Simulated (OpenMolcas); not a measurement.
**Multiconfigurational calculation, with input and output: Ru⁶⁺**

System: Ru⁶⁺.
Method: state-averaged CASSCF, active space 2 electrons in the shell 4d, basis ANO-RCC-VQZP, X2C scalar Hamiltonian, spin-orbit coupling by RASSI with atomic mean-field integrals (OpenMolcas).

Input:
```
&GATEWAY
Coord
1

Ru 0.0 0.0 0.0
Basis=ANO-RCC-VQZP
Group=XYZ
NoMove
AngMom=0.0 0.0 0.0
AMFI
RX2C
&SEWARD
&RASSCF
FileOrb=start.orb
Symmetry=1
Spin=3
nActEl=2 0 0
Inactive=9 9
Ras2=5 0
CIRoot=10 10 1
SDav=10
CIMx=300
Iter=120 100
PrWF=0.3
OrbListing=Nothing
MaxOrb=0
Atom
>>> COPY $Project.JobIph JOB001
&RASSCF
FileOrb=start.orb
Symmetry=1
Spin=1
nActEl=2 0 0
Inactive=9 9
Ras2=5 0
CIRoot=15 15 1
SDav=15
CIMx=300
Iter=120 100
PrWF=0.3
OrbListing=Nothing
MaxOrb=0
Atom
>>> COPY $Project.JobIph JOB002
&RASSI
NrOfJobIphs=2 10 15
1 2 3 4 5 6 7 8 9 10
1 2 3 4 5 6 7 8 9 10 11 12 13 14 15
IphNames
JOB001
JOB002
EJob
SpinOrbit
DIPRint=1.0
SOCoupling=1000.0
Subsets=2
MEES
Property=10
'ANGMOM' 1 'ANGMOM' 2 'ANGMOM' 3 'MLTPL  1' 1 'MLTPL  1' 2 'MLTPL  1' 3
'AMFI' 1 'AMFI' 2 'AMFI' 3 'MLTPL  2' 6
SOProperty=3
'ANGMOM' 1 'ANGMOM' 2 'ANGMOM' 3
```

The file start.orb holds starting orbitals from an earlier step. A driver script formed the levels outside the program, from RASSI's spin-orbit matrix and the active-space energies, averaged over the components of each term or state.

Hardware: 1 thread of Arm Neoverse V2, 24 GiB of memory available, shared host.

Run as:
```bash
OMP_NUM_THREADS=1 MOLCAS_MEM=2252 MOLCAS_PROJECT=a pymolcas a.inp > a.log  # once for each step of the input, in one work folder
```

Log (extracts):
```
--- SEWARD ---
Basis set label: RU.ANO-RCC...8S7P5D3F2G1H.

      Electronic valence basis set:
      ------------------
      Associated Effective Charge  44.000000 au
      Associated Actual Charge     44.000000 au
      Nuclear Model: Point charge

      Shell  nPrim  nBasis  Cartesian Spherical Contaminant
         s      21       8        X
         p      18       7        X
         d      13       5                 X
         f       6       3                 X
         g       4       2                 X
         h       2       1                 X
RX2C
                  Relativistic X2C integrals
                  Atomic mean-field integrals
--- RASSCF ---
Wave function specifications:
      -----------------------------

      Number of closed shell electrons          36
      Number of electrons in active shells       2
      Max number of holes in RAS1 space          0
      Max nr of electrons in RAS3 space          0
      Number of inactive orbitals               18
      Number of active orbitals                  5
      Number of secondary orbitals              81
      Spin quantum number                      1.0
      State symmetry                             1
Orbital specifications:
      -----------------------

      Symmetry species                           1   2
                                                ag  au
      Frozen orbitals                            0   0
      Inactive orbitals                          9   9
      Active orbitals                            5   0
      RAS1 orbitals                              0   0
      RAS2 orbitals                              5   0
      RAS3 orbitals                              0   0
      Secondary orbitals                        37  44
      Deleted orbitals                           0   0
      Number of basis functions                 51  53
      Number of CSFs                            10
      Number of root(s) required                10
      Iter CI   SX   CI       RASSCF       Energy    max ROT     max BLB   max BLB  Level Ln srch  Step   QN
          iter iter root      energy       change     param      element    value   shift minimum  type update
 Nr of preliminary CI iterations:   1
      Total energies have been shifted. Add                -4000.00 au
        1   1    2    0  -519.52877808    0.00E+00  -3.16E-08    9  18 1  3.98E-07   0.00   0.00    SX    NO
        2   1    2    0  -519.52877808   -9.09E-12  -9.76E-09    9  15 2 -7.67E-08   0.00   0.00    SX    NO
        3   1    1    0  -519.52877808   -4.55E-12   0.00E+00    9  18 2 -3.63E-08   0.00   0.00    SX    NO
        4   1    1    0  -519.52877808   -9.09E-13   0.00E+00    9  18 2 -3.63E-08   0.00   0.00    SX    NO
      Convergence after  4 iterations
        5   1    1    0  -519.52877808    1.09E-11   0.00E+00    9  18 2 -3.63E-08   0.00   0.00    SX    NO
      Natural orbitals and occupation numbers for root  1
      sym 1:  -0.000000   0.215795   0.784205   0.784205   0.215795
      Natural orbitals and occupation numbers for root  2
      sym 1:   0.206008  -0.000000   0.793992   0.206008   0.793992
      Natural orbitals and occupation numbers for root  3
      sym 1:   0.030998   0.969002   0.030998   0.969002  -0.000000
::    RASSCF root number  1 Total energy:  -4519.55015678
::    RASSCF root number  2 Total energy:  -4519.55015678
::    RASSCF root number  3 Total energy:  -4519.55015678
::    RASSCF root number  4 Total energy:  -4519.55015678
::    RASSCF root number  5 Total energy:  -4519.55015678
::    RASSCF root number  6 Total energy:  -4519.55015678
::    RASSCF root number  7 Total energy:  -4519.55015678
::    RASSCF root number  8 Total energy:  -4519.47889446
::    RASSCF root number  9 Total energy:  -4519.47889446
::    RASSCF root number 10 Total energy:  -4519.47889446
--- RASSCF ---
Wave function specifications:
      -----------------------------

      Number of closed shell electrons          36
      Number of electrons in active shells       2
      Max number of holes in RAS1 space          0
      Max nr of electrons in RAS3 space          0
      Number of inactive orbitals               18
      Number of active orbitals                  5
      Number of secondary orbitals              81
      Spin quantum number                      0.0
      State symmetry                             1
Orbital specifications:
      -----------------------

      Symmetry species                           1   2
                                                ag  au
      Frozen orbitals                            0   0
      Inactive orbitals                          9   9
      Active orbitals                            5   0
      RAS1 orbitals                              0   0
      RAS2 orbitals                              5   0
      RAS3 orbitals                              0   0
      Secondary orbitals                        37  44
      Deleted orbitals                           0   0
      Number of basis functions                 51  53
      Number of CSFs                            15
      Number of root(s) required                15
      Iter CI   SX   CI       RASSCF       Energy    max ROT     max BLB   max BLB  Level Ln srch  Step   QN
          iter iter root      energy       change     param      element    value   shift minimum  type update
 Nr of preliminary CI iterations:   1
      Total energies have been shifted. Add                -4000.00 au
        1   1    6    0  -519.45518019    0.00E+00   6.29E-03   11  22 1  4.05E-03*  0.00   0.00    SX    NO
        2   1    7    0  -519.45544984   -2.70E-04* -7.23E-04    9  17 1  2.41E-03*  0.00   0.00    SX    NO
        3   1    6    0  -519.45545544   -5.60E-06* -1.79E-04    4  31 1  4.61E-04*  0.00   0.00    SX    NO
        4   1    6    0  -519.45545582   -3.77E-07* -4.28E-05    4  31 1 -1.75E-04*  0.00   0.00    SX    NO
        5   1    5    0  -519.45545586   -3.88E-08* -9.96E-06    4  31 1  6.18E-05   0.00   0.75    QN   YES
        6   1    3    0  -519.45545586   -4.78E-09  -1.90E-07    9  17 1  4.79E-07   0.00   1.00    QN   YES
      Convergence after  6 iterations
        7   1    3    0  -519.45545586    7.28E-12  -1.90E-07    9  17 1  7.45E-08   0.00   1.00    QN   YES
      Natural orbitals and occupation numbers for root  1
      sym 1:   0.515618   0.571429   0.023852   0.317674   0.571429
      Natural orbitals and occupation numbers for root  2
      sym 1:   0.101432   0.188767   0.571429   0.571429   0.566944
      Natural orbitals and occupation numbers for root  3
      sym 1:   0.034208   0.571429   0.528868   0.294067   0.571429
::    RASSCF root number  1 Total energy:  -4519.48713199
::    RASSCF root number  2 Total energy:  -4519.48713199
::    RASSCF root number  3 Total energy:  -4519.48713199
::    RASSCF root number  4 Total energy:  -4519.48713199
::    RASSCF root number  5 Total energy:  -4519.48713199
::    RASSCF root number  6 Total energy:  -4519.45409009
::    RASSCF root number  7 Total energy:  -4519.45409009
::    RASSCF root number  8 Total energy:  -4519.45409009
::    RASSCF root number  9 Total energy:  -4519.45409009
::    RASSCF root number 10 Total energy:  -4519.45409009
::    RASSCF root number 11 Total energy:  -4519.45409009
::    RASSCF root number 12 Total energy:  -4519.45409009
::    RASSCF root number 13 Total energy:  -4519.45409009
::    RASSCF root number 14 Total energy:  -4519.45409009
::    RASSCF root number 15 Total energy:  -4519.30936723
--- RASSI ---
SPIN-FREE ENERGIES:
  (Shifted by EMIN (a.u.) =      -4519.5501567771)

 SF State       Relative EMIN(au)   Rel lowest level(eV)    D:o, cm**(-1)      L_eff

     1             0.0000000000        0.0000000000              0.0000         3.0
     2             0.0000000000        0.0000000000              0.0000         3.0
     3             0.0000000000        0.0000000000              0.0000         3.0
     4             0.0000000000        0.0000000000              0.0000         3.0
     5             0.0000000000        0.0000000000              0.0000         3.0
     6             0.0000000000        0.0000000000              0.0000         3.0
     7             0.0000000000        0.0000000000              0.0000         3.0
    11             0.0630247893        1.7149918845          13832.3424         2.0
    12             0.0630247893        1.7149918845          13832.3424         2.0
    13             0.0630247893        1.7149918845          13832.3424         2.0
    14             0.0630247893        1.7149918845          13832.3424         2.0
    15             0.0630247893        1.7149918845          13832.3424         2.0
    10             0.0712623221        1.9391465705          15640.2719         1.0
     8             0.0712623221        1.9391465705          15640.2719         1.0
     9             0.0712623221        1.9391465705          15640.2719         1.0
    16             0.0960666917        2.6141078539          21084.2018         4.0
    17             0.0960666917        2.6141078539          21084.2018         4.0
    18             0.0960666917        2.6141078539          21084.2018         4.0
    19             0.0960666917        2.6141078539          21084.2018         4.0
    20             0.0960666917        2.6141078539          21084.2018         4.0
    21             0.0960666917        2.6141078539          21084.2018         4.0
    22             0.0960666917        2.6141078539          21084.2018         4.0
    23             0.0960666917        2.6141078539          21084.2018         4.0
    24             0.0960666917        2.6141078539          21084.2018         4.0
    25             0.2407895451        6.5522173165          52847.1967         0.0
     Dipole printing threshold changed to   1.00000000E+00
Eigenvalues of complex Hamiltonian:
   -----------------------------------
  (Shifted by EMIN (a.u.) =      -4519.5501567771)

 SO State       Relative EMIN(au)   Rel lowest level(eV)    D:o, cm**(-1)     J-value

     1            -0.0151073718        0.0000000000              0.0000         1.5
     2            -0.0151073718        0.0000000000              0.0000         1.8
     3            -0.0151073718        0.0000000000              0.0000         1.4
     4            -0.0151073718        0.0000000000              0.0000         1.4
     5            -0.0151073718        0.0000000000              0.0000         1.7
     6            -0.0034156064        0.3181491457           2566.0459         2.6
     7            -0.0034156064        0.3181491457           2566.0459         2.0
     8            -0.0034156064        0.3181491457           2566.0459         2.4
     9            -0.0034156064        0.3181491457           2566.0459         2.4
    10            -0.0034156064        0.3181491457           2566.0459         2.8
    11            -0.0034156064        0.3181491457           2566.0459         2.2
    12            -0.0034156064        0.3181491457           2566.0459         2.2
    13             0.0097096641        0.6753059490           5446.7098         3.5
    14             0.0097096641        0.6753059490           5446.7098         3.7
    15             0.0097096641        0.6753059490           5446.7098         3.6
    16             0.0097096641        0.6753059490           5446.7098         3.0
    17             0.0097096641        0.6753059490           5446.7098         2.8
    18             0.0097096641        0.6753059490           5446.7098         2.9
    19             0.0097096641        0.6753059490           5446.7098         2.8
    20             0.0097096641        0.6753059490           5446.7098         3.0
    21             0.0097096641        0.6753059490           5446.7098         3.3
    22             0.0585331326        2.0038602104          16162.2226         1.2
    23             0.0585331326        2.0038602104          16162.2226         1.4
    24             0.0585331326        2.0038602104          16162.2226         1.5
    25             0.0585331326        2.0038602104          16162.2226         2.0
    26             0.0585331326        2.0038602104          16162.2226         1.6
    27             0.0628668196        2.1217858392          17113.3569         0.0
    28             0.0678467157        2.2572957162          18206.3178         0.6
    29             0.0678467157        2.2572957162          18206.3178         0.6
    30             0.0678467157        2.2572957162          18206.3178         1.0
    31             0.0806145314        2.6047256818          21008.5294         1.9
    32             0.0806145314        2.6047256818          21008.5294         1.1
    33             0.0806145314        2.6047256818          21008.5294         1.8
    34             0.0806145314        2.6047256818          21008.5294         1.8
    35             0.0806145314        2.6047256818          21008.5294         1.1
    36             0.0966038468        3.0398171183          24517.7785         2.8
    37             0.0966038468        3.0398171183          24517.7785         3.2
    38             0.0966038468        3.0398171183          24517.7785         3.5
    39             0.0966038468        3.0398171183          24517.7785         2.8
    40             0.0966038468        3.0398171183          24517.7785         2.9
    41             0.0966038468        3.0398171183          24517.7785         3.4
Weights of the five most important spin-orbit-free states for each spin-orbit state.

 SO State  Total energy (au)           Spin-free states, spin, and weights
 -------------------------------------------------------------------------------------------------------
    1        -0.015107       5 1.0  0.3331    7 1.0  0.1513    4 1.0  0.1252    6 1.0  0.1194    1 1.0  0.1136
    2        -0.015107       6 1.0  0.2920    7 1.0  0.2294    3 1.0  0.1739    4 1.0  0.1142    1 1.0  0.0606
    3        -0.015107       1 1.0  0.2211    4 1.0  0.2033    2 1.0  0.1856    3 1.0  0.1609    7 1.0  0.1102
    4        -0.015107       2 1.0  0.2907    1 1.0  0.2140    3 1.0  0.1968    4 1.0  0.1589    5 1.0  0.0818
    5        -0.015107       6 1.0  0.2400    7 1.0  0.1939    5 1.0  0.1532    2 1.0  0.1289    4 1.0  0.0994
    6        -0.003416       7 1.0  0.3821    5 1.0  0.2865    2 1.0  0.1060    1 1.0  0.0913    3 1.0  0.0638
    7        -0.003416       7 1.0  0.3145    1 1.0  0.2013    6 1.0  0.1675    4 1.0  0.1185    3 1.0  0.0805
    8        -0.003416       1 1.0  0.3091    2 1.0  0.2712    5 1.0  0.2161    7 1.0  0.0970    6 1.0  0.0858
    9        -0.003416       6 1.0  0.4474    5 1.0  0.1884    3 1.0  0.1183    1 1.0  0.1061    2 1.0  0.0605
   10        -0.003416       2 1.0  0.2568    3 1.0  0.2453    6 1.0  0.1876    4 1.0  0.1051    1 1.0  0.0873
   11        -0.003416       4 1.0  0.5019    3 1.0  0.1735    5 1.0  0.1394    1 1.0  0.0720    7 1.0  0.0529
   12        -0.003416       3 1.0  0.3064    2 1.0  0.1808    4 1.0  0.1799    1 1.0  0.1329    5 1.0  0.0900
```

Spin-orbit levels, grouped by J and assigned:

```csv
Configuration,Level,E (cm⁻¹),LS purity (%),Landé g
4d²,³F₂,0,98,0.672
4d²,³F₃,"2,566",100,1.084
4d²,³F₄,"5,447",99,1.249
4d²,¹D₂,"16,160",72,1.129
4d²,³P₀,"17,110",99,–
4d²,³P₁,"18,210",100,1.501
4d²,³P₂,"21,010",73,1.366
4d²,¹G₄,"24,520",99,1.002
4d²,¹S₀,"56,510",99,–
```

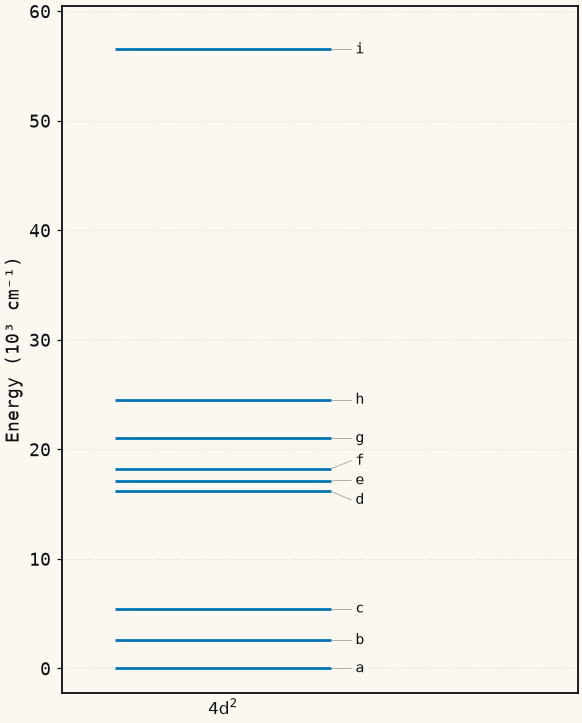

*The lowest computed levels of Ru⁶⁺, 9 of them lettered.*

a: 4d² ³F₂ at 0; b: 4d² ³F₃ at 2,570 cm⁻¹; c: 4d² ³F₄ at 5,450 cm⁻¹; d: 4d² ¹D₂ at 16,200 cm⁻¹; e: 4d² ³P₀ at 17,100 cm⁻¹; f: 4d² ³P₁ at 18,200 cm⁻¹; g: 4d² ³P₂ at 21,000 cm⁻¹; h: 4d² ¹G₄ at 24,500 cm⁻¹; i: 4d² ¹S₀ at 56,500 cm⁻¹.

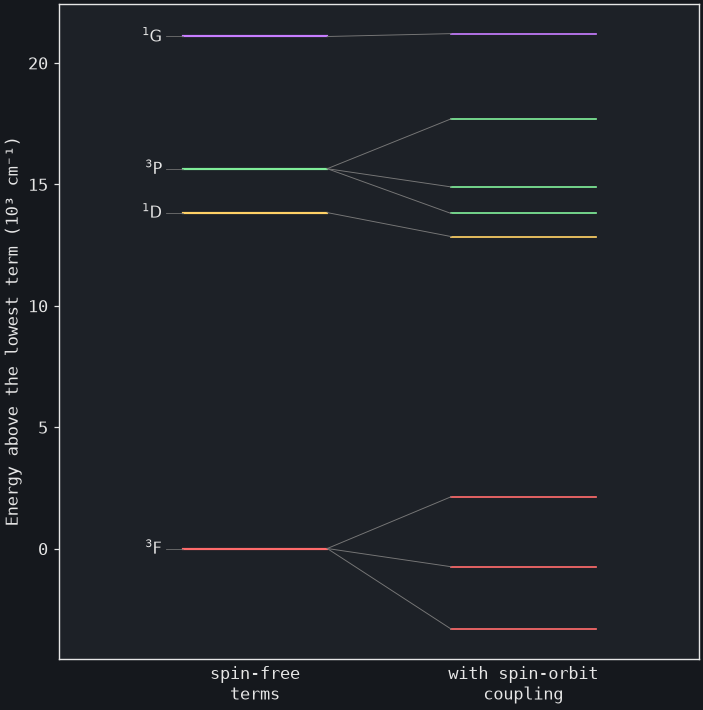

*Terms of Ru⁶⁺ without and with spin-orbit coupling; the J values are left off.*

³F (at 0) splits over 5,450 cm⁻¹ into J = 2, 3, 4 from the bottom up (normal); ¹D (at 13,800 cm⁻¹) gives the one level J = 2; ³P (at 15,600 cm⁻¹) splits over 3,900 cm⁻¹ into J = 0, 1, 2 from the bottom up (normal); ¹G (at 21,100 cm⁻¹) gives the one level J = 4. The ground level lies 3,320 cm⁻¹ below the lowest term.

Results in brief:

```tsv
quantity	value
outcome	converged
lowest level	4d² ³F₂
first excited level	4d² ³F₃, 2,566 cm⁻¹
energy of the lowest spin-free term	−4519.55016 hartree
energy of the lowest spin-orbit level	−4519.56526 hartree
largest spread among components of a term	0.0 cm⁻¹
wall time	12 s
```

Notes:

Without dynamic correlation the splittings between terms come out too large, often by 20 to 50 %. To bear in mind: only configurations of the active space are included.
